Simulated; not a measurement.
**SiP (quartet): one geometry, many settings**

Aim: run SiP (quartet) at one geometry under a spread of methods and options, and see what each costs and gives.

Computed with an electronic-structure code, Gaussian basis. Level: the settings change from run to run.

15 further runs of the same task are left out: 9 that didn't finish, 6 set aside as unsound or not needed.

### Step 1. The geometry

The geometry is a PBE0/def2-TZVP stationary point (not a proven minimum).

2 atoms, charge 0, spin multiplicity 4.

Atoms are counted from 1 here; the program's logs count them from 0.

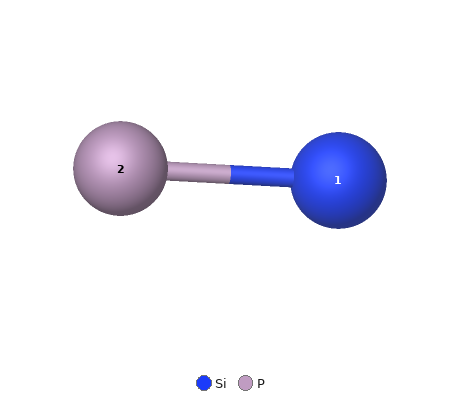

The geometry (silicon blue, phosphorus pink); atoms are numbered from 1 in the order of the file.

Geometry (Å):

```xyz
2

Si    0.00000    0.00000    0.00000
P     0.00000    0.00000    2.34300
```

### Step 2. NEVPT2(5,4)/6-31G*

in.yaml reads:

```yaml
crystal:
  periodic: [false, false, false]
  atoms:
    - {symbol: Si, position_ang: [0.000000, 0.000000, 0.000000]}
    - {symbol: P, position_ang: [0.000000, 0.000000, 2.343000]}
basis:
  gaussian: {orbitals: "6-31G*"}
magnetization: {spin_polarized: false, initial_magnetization: 3}
correlation: {method: sc_nevpt2, electrons: outside_noble_gas, active_space: {window: {electrons: 5, orbitals: 4}}}
scf: {lower_state_search: off}
```

Launch:

```console
> dft run in.yaml --threads 1 --pin off --events-out ev --progress --plain --max-ram 2393MiB
```

Output:

```text
Functional definition: HF
  name "HF"
  cite "Fock, Z. Phys. 61, 126 (1930) doi:10.1007/BF01340294"
  parent pbe
  exchange = exact_x
  correlation = 0
these checks for a lower state are left out or cut short: stability, starts, cluster_reference, orbital_swaps, neighbouring_geometries, increment
330 factors; integrals over basis functions are off by at most 8.3e-4 eV
mean field evaluation 1: about -17129.8932 eV, gradient 6.4e0 eV
mean field evaluation 2: about -17129.9151 eV, gradient 6.5e0 eV
mean field evaluation 4: about -17130.3785 eV, gradient 8.8e-1 eV
mean field evaluation 8: about -17130.3923 eV, gradient 9.5e-2 eV
mean field -17130.39240906 eV, -629.5303096358 hartree, gradient 1.4e-6 eV, S^2 3.750000; 0 other end points of the search recorded, 0 dependent functions left out
reference -17130.39240906 eV, -629.5303096358 hartree; 16, 13 occupied and 22, 25 virtual orbitals, 330 factors
state -17130.39240906 eV, -629.5303096358 hartree
state -17130.39240906 eV, -629.5303096358 hartree; corrected -17133.76779582 eV, -629.6543528116 hartree
WARN: 1 active orbitals are nearly empty or full. The corrections depend on them more than the energy does, and are more stable in an active space without them
Total energy: -17133.76779582 eV, -629.6543528116 hartree
Checks for a lower state left out: stability, starts, cluster_reference, orbital_swaps, neighbouring_geometries, increment
```

Run time: 0.63 s. Hardware: 1 thread of Intel Xeon Platinum 8259CL at 2.50GHz, shared host.

From the report: 1 determinant; active occupations 2.00, 1.00, 1.00, 1.00. The report marks this result as in doubt.

### Step 3. MP2 on UHF/aug-cc-pVDZ

in.yaml reads:

```yaml
crystal:
  periodic: [false, false, false]
  atoms:
    - {symbol: Si, position_ang: [0.000000, 0.000000, 0.000000]}
    - {symbol: P, position_ang: [0.000000, 0.000000, 2.343000]}
basis:
  gaussian: {orbitals: aug-cc-pVDZ}
magnetization: {spin_polarized: true, initial_magnetization: 3}
correlation: {method: mp2, electrons: outside_noble_gas}
accuracy: high
scf: {lower_state_search: off}
output: {forces: true}
```

Launched as before.

Output, cut to the lines that bear on the results:

```text
Functional definition: HF
  name "HF"
  cite "Fock, Z. Phys. 61, 126 (1930) doi:10.1007/BF01340294"
  parent pbe
[...]
948 factors; integrals over basis functions are off by at most 3.3e-9 eV
[...]
mean field -17131.80626175 eV, -629.5822677639 hartree, gradient 1.2e-9 eV, S^2 3.794627; 2 other end points of the search recorded, 0 dependent functions left out
10 core orbitals not correlated: weight in the atoms' cores, before any rotation towards them, 1.000 or more for the frozen orbitals, at most 0.000 for the correlated occupied ones
reference -17131.80626175 eV, -629.5822677639 hartree; 6, 3 occupied and 38, 41 virtual orbitals, 948 factors
second order -3.64954394 eV of doubles, -0.00000000 eV of singles
[...]
Total energy: -17135.45580569 eV, -629.7163860299 hartree
Atom 0 at     0.000000     0.000000     0.000000 Å, force     0.000000    -0.000000    -0.348180 eV/Å
Atom 1 at     0.000000     0.000000     2.343000 Å, force    -0.000000     0.000000     0.348180 eV/Å
Dipole moment:    -0.000000    -0.000000    -0.043471 e Å
Checks for a lower state left out: starts, cluster_reference, orbital_swaps, neighbouring_geometries, increment
```

Run time: 5.5 s. Hardware: 1 thread of Intel Xeon Platinum 8259CL at 2.50GHz, shared host.

From the report: ⟨S²⟩ of the determinant 3.795 (pure quartet: 3.75).

### Step 4. CCSDT(Q)/B/cc-pVDZ

in.yaml reads:

```yaml
crystal:
  periodic: [false, false, false]
  atoms:
    - {symbol: Si, position_ang: [0.000000, 0.000000, 0.000000]}
    - {symbol: P, position_ang: [0.000000, 0.000000, 2.343000]}
basis:
  gaussian: {orbitals: cc-pVDZ, fitting: {mean_field: def2-universal-jkfit}}
magnetization: {spin_polarized: false, initial_magnetization: 3}
hamiltonian: {xc: {name: B3LYP}}
correlation: {method: ccsdt_q_b, electrons: outside_noble_gas}
scf: {lower_state_search: light}
```

Same command.

Output, cut to the lines that bear on the results:

```text
Functional definition: B3LYP
  name "B3LYP"
  cite "Stephens, Devlin, Chabalowski & Frisch, J. Phys. Chem. 98, 11623 (1994) doi:10.1021/j100096a001"
  cite "Becke, Phys. Rev. A 38, 3098 (1988) doi:10.1103/PhysRevA.38.3098"
  cite "Lee, Yang & Parr, Phys. Rev. B 37, 785 (1988) doi:10.1103/PhysRevB.37.785"
  cite "Vosko, Wilk & Nusair, Can. J. Phys. 58, 1200 (1980) doi:10.1139/p80-159"
[...]
256 factors; integrals over basis functions are off by at most 1.8e-2 eV
[...]
mean field -17163.00793775 eV, -630.7289082078 hartree, gradient 1.6e-6 eV, S^2 3.750000; 7 other end points of the search recorded, 0 dependent functions left out
[...]
10 core orbitals not correlated: weight in the atoms' cores, before any rotation towards them, 1.000 or more for the frozen orbitals, at most 0.000 for the correlated occupied ones
reference -17131.15307662 eV, -629.5582636531 hartree; 6, 3 occupied and 20, 23 virtual orbitals, 256 factors
second order -3.83952372 eV of doubles, -0.26259787 eV of singles
cycle   1  -4.66396511 eV  change   -5.6e-1 eV  update   7.9e-2
[...]
cycle  18  -5.10273734 eV  change   -2.5e-7 eV  update   4.0e-7
perturbative correction -0.01132224 eV, -0.0004160845 hartree
Total energy: -17136.26713619 eV, -629.7462018760 hartree
```

It took 10 s on 1 thread of Intel Xeon Platinum 8259CL at 2.50GHz, shared host.

From the report: correlation -5.1141 eV; T1 0.024; largest double amplitude 0.09. The orbitals are Kohn-Sham ones, so correlation energy and T1 don't compare with those on Hartree-Fock orbitals.

### Step 5. BCCD on UHF/def2-mTZVP

in.yaml reads:

```yaml
crystal:
  periodic: [false, false, false]
  atoms:
    - {symbol: Si, position_ang: [0.000000, 0.000000, 0.000000]}
    - {symbol: P, position_ang: [0.000000, 0.000000, 2.343000]}
basis:
  gaussian: {orbitals: def2-mTZVP}
magnetization: {spin_polarized: true, initial_magnetization: 3}
correlation: {method: bccd, electrons: outside_noble_gas}
```

Same command.

Output, cut to the lines that bear on the results:

```text
Functional definition: HF
  name "HF"
  cite "Fock, Z. Phys. 61, 126 (1930) doi:10.1007/BF01340294"
  parent pbe
[...]
354 factors; integrals over basis functions are off by at most 1.0e-3 eV
[...]
mean field -17131.55459308 eV, -629.5730191111 hartree, gradient 2.9e-6 eV, S^2 3.780882; 20 other end points of the search recorded, 0 dependent functions left out
determinant -17131.55459308 eV, -629.5730191111 hartree, with singles and doubles -17135.67017413 eV, -629.7242639248 hartree
determinant -17130.76009677 eV, -629.5438219099 hartree, with singles and doubles -17135.11036074 eV, -629.7036911623 hartree
determinant -17130.75679666 eV, -629.5437006332 hartree, with singles and doubles -17135.19382459 eV, -629.7067584020 hartree
determinant -17130.61873102 eV, -629.5386268146 hartree, with singles and doubles -17135.21207963 eV, -629.7074292626 hartree
[...]
determinant -17129.51002956 eV, -629.4978827876 hartree, with singles and doubles -17133.34759657 eV, -629.6389107737 hartree
determinant -17131.55459308 eV, -629.5730191111 hartree, with singles and doubles -17135.67014574 eV, -629.7242628814 hartree
determinant -17130.75679666 eV, -629.5437006332 hartree, with singles and doubles -17135.22914511 eV, -629.7080564071 hartree
determinant -17130.61873102 eV, -629.5386268146 hartree, with singles and doubles -17135.22571219 eV, -629.7079302499 hartree
10 core orbitals not correlated: weight in the atoms' cores, before any rotation towards them, 1.000 or more for the frozen orbitals, at most 0.000 for the correlated occupied ones
reference -17131.55459308 eV, -629.5730191111 hartree; 6, 3 occupied and 28, 31 virtual orbitals, 354 factors
second order -3.22544985 eV of doubles, -0.00000000 eV of singles
cycle   1  -4.10956059 eV  change    6.0e-3 eV  update   6.2e-3
[...]
cycle   8  -4.10567354 eV  change   -8.6e-8 eV  update   8.0e-6
Total energy: -17135.66026662 eV, -629.7238998307 hartree
```

Run time: 15 s. Hardware: 1 thread of Intel Xeon Platinum 8259CL at 2.50GHz, shared host.

From the report: ⟨S²⟩ of the determinant 3.781 (pure quartet: 3.75); correlation -4.1057 eV; largest double amplitude 0.07.

### Step 6. CCSD(T) on ROHF/cc-pVTZ

in.yaml reads:

```yaml
crystal:
  periodic: [false, false, false]
  atoms:
    - {symbol: Si, position_ang: [0.000000, 0.000000, 0.000000]}
    - {symbol: P, position_ang: [0.000000, 0.000000, 2.343000]}
basis:
  gaussian: {orbitals: cc-pVTZ}
magnetization: {spin_polarized: false, initial_magnetization: 3}
correlation: {method: ccsd_t, electrons: valence}
output: {forces: true}
```

The command is unchanged.

Output, cut to the lines that bear on the results:

```text
Functional definition: HF
  name "HF"
  cite "Fock, Z. Phys. 61, 126 (1930) doi:10.1007/BF01340294"
  parent pbe
[...]
405 factors; integrals over basis functions are off by at most 8.5e-4 eV
[...]
mean field -17131.92065552 eV, -629.5864716576 hartree, gradient 2.3e-6 eV, S^2 3.750000; 12 other end points of the search recorded, 0 dependent functions left out
[...]
determinant -17131.92065552 eV, -629.5864716576 hartree, with singles and doubles -17137.79437419 eV, -629.8023268372 hartree
determinant -17131.05213278 eV, -629.5545540356 hartree, with singles and doubles -17137.27563070 eV, -629.7832633656 hartree
determinant -17130.61069902 eV, -629.5383316440 hartree, with singles and doubles -17136.82251844 eV, -629.7666117970 hartree
determinant -17131.92065552 eV, -629.5864716576 hartree, with singles and doubles -17137.73055002 eV, -629.7999813422 hartree
determinant -17131.05213278 eV, -629.5545540356 hartree, with singles and doubles -17137.22429846 eV, -629.7813769407 hartree
10 core orbitals not correlated: weight in the atoms' cores, before any rotation towards them, 1.000 or more for the frozen orbitals, at most 0.000 for the correlated occupied ones
reference -17131.92065552 eV, -629.5864716576 hartree; 6, 3 occupied and 52, 55 virtual orbitals, 405 factors
second order -4.72965996 eV of doubles, -0.15525656 eV of singles
cycle   1  -5.80989407 eV  change    4.3e-7 eV  update   2.3e-6
[...]
cycle   4  -5.80989331 eV  change   -1.3e-9 eV  update   2.4e-7
perturbative correction -0.28096283 eV, -0.0103251937 hartree
[...]
Total energy: -17138.01151166 eV, -629.8103064922 hartree
Atom 0 at     0.000000     0.000000     0.000000 Å, force     0.000000     0.000000    -0.200970 eV/Å
Atom 1 at     0.000000     0.000000     2.343000 Å, force     0.000000     0.000000     0.200970 eV/Å
Dipole moment:    -0.000000     0.000000    -0.031175 e Å
```

Run time: 27 s. Hardware: 1 thread of Intel Xeon Platinum 8259CL at 2.50GHz, shared host; peak memory 0.27 GiB.

From the report: correlation -6.0909 eV; T1 0.026; largest double amplitude 0.06.

### Step 7. CCSDT on UHF/cc-pVDZ

in.yaml reads:

```yaml
crystal:
  periodic: [false, false, false]
  atoms:
    - {symbol: Si, position_ang: [0.000000, 0.000000, 0.000000]}
    - {symbol: P, position_ang: [0.000000, 0.000000, 2.343000]}
basis:
  gaussian: {orbitals: cc-pVDZ}
magnetization: {spin_polarized: true, initial_magnetization: 3}
correlation: {method: ccsdt, electrons: outside_noble_gas}
output: {forces: true}
```

The command is unchanged.

Output, cut to the lines that bear on the results:

```text
Functional definition: HF
  name "HF"
  cite "Fock, Z. Phys. 61, 126 (1930) doi:10.1007/BF01340294"
  parent pbe
[...]
658 factors; integrals over basis functions are off by at most 9.4e-8 eV
[...]
mean field -17131.68352728 eV, -629.5777573554 hartree, gradient 2.1e-6 eV, S^2 3.788937; 18 other end points of the search recorded, 0 dependent functions left out
determinant -17131.68352728 eV, -629.5777573554 hartree, with singles and doubles -17136.16743929 eV, -629.7425380825 hartree
determinant -17130.90988692 eV, -629.5493265965 hartree, with singles and doubles -17135.65779001 eV, -629.7238088169 hartree
determinant -17130.84551955 eV, -629.5469611393 hartree, with singles and doubles -17135.57413224 eV, -629.7207344505 hartree
determinant -17130.74449382 eV, -629.5432485123 hartree, with singles and doubles -17135.67882320 eV, -629.7245817723 hartree
[...]
determinant -17130.90988692 eV, -629.5493265965 hartree, with singles and doubles -17135.68428361 eV, -629.7247824385 hartree
determinant -17130.74449382 eV, -629.5432485123 hartree, with singles and doubles -17135.68808077 eV, -629.7249219819 hartree
10 core orbitals not correlated: weight in the atoms' cores, before any rotation towards them, 1.000 or more for the frozen orbitals, at most 0.000 for the correlated occupied ones
reference -17131.68352728 eV, -629.5777573554 hartree; 6, 3 occupied and 20, 23 virtual orbitals, 658 factors
second order -3.48937725 eV of doubles, -0.00000000 eV of singles
cycle   1  -4.15462327 eV  change   -6.7e-1 eV  update   8.6e-2
[...]
cycle  27  -4.66342485 eV  change   -5.5e-9 eV  update   2.2e-8
[...]
Total energy: -17136.34695213 eV, -629.7491350576 hartree
Atom 0 at     0.000000     0.000000     0.000000 Å, force    -0.000000     0.000000    -0.595216 eV/Å
Atom 1 at     0.000000     0.000000     2.343000 Å, force     0.000000    -0.000000     0.595216 eV/Å
Dipole moment:     0.000000     0.000000    -0.016745 e Å
```

It took 48 s on 1 thread of Intel Xeon Platinum 8259CL at 2.50GHz, shared host; peak memory 0.29 GiB.

From the report: ⟨S²⟩ of the determinant 3.789 (pure quartet: 3.75); correlation -4.6634 eV; T1 0.025; largest double amplitude 0.09.

### Step 8. All runs side by side

Where basis and cores are those of an earlier UCCSDT(Q)/cc-pVTZ run (-17138.0783 eV), and the state is the same kind, the miss against it is given. † marks a result that the program doubts.

```csv
level,correlated,functions,energy (eV),from UCCSDT(Q) (meV),time
"NEVPT2(5,4)/6-31G* †",outside noble gas,38,-17133.7678,,0.63 s
MP2 on UHF/aug-cc-pVDZ,outside noble gas,54,-17135.4558,,5.5 s
CCSDT(Q)/B/cc-pVDZ (on B3LYP orbitals),outside noble gas,36,-17136.2671,,10 s
BCCD on UHF/def2-mTZVP,outside noble gas,44,-17135.6603,,15 s
CCSD(T) on ROHF/cc-pVTZ,valence,68,-17138.0115,66.8,27 s
CCSDT on UHF/cc-pVDZ,outside noble gas,36,-17136.3470,,48 s
```

### Step 9. What came out

| quantity | value |
| --- | --- |
| runs | 6 |
| quickest | NEVPT2(5,4)/6-31G* †, 0.63 s |
| slowest | CCSDT on UHF/cc-pVDZ, 48 s |

Total energies in different bases, with other cores or another treatment of relativity can't be set against each other. CCSDT on UHF/cc-pVDZ took 76 times as long as NEVPT2(5,4)/6-31G* †; the jobs differ in more than the method.
